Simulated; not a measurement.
# Magnetic order in a calculation of HfFe₂

HfFe₂, cubic, space group Fd3̄m (No. 227). Collinear spins, PBEsol. Arrows show the moments; their direction in space is only a way to draw them. Other atoms are drawn small. Thin lines mark a cell that repeats in the calculation.

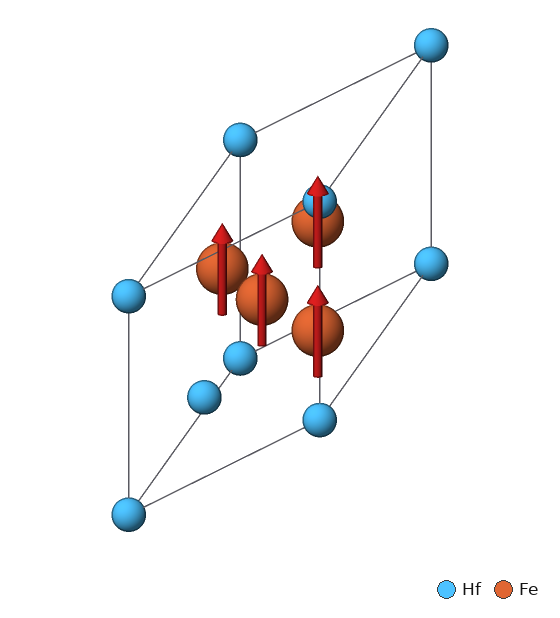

The Fe atoms carry 1.88 μB each, as the program attributes them to the atoms. Weaker moments, up to 0.31 μB on Hf, have no arrow. All Fe moments point the same way: the order is ferromagnetic. One run doesn't tell whether another order has a lower energy.

Run time: 17 s on 4 threads of Arm Neoverse V2, shared host (SCF, PBEsol, spin-polarised, HfFe2, 6 atoms, k-mesh 10×10×10, cutoff 420 eV).
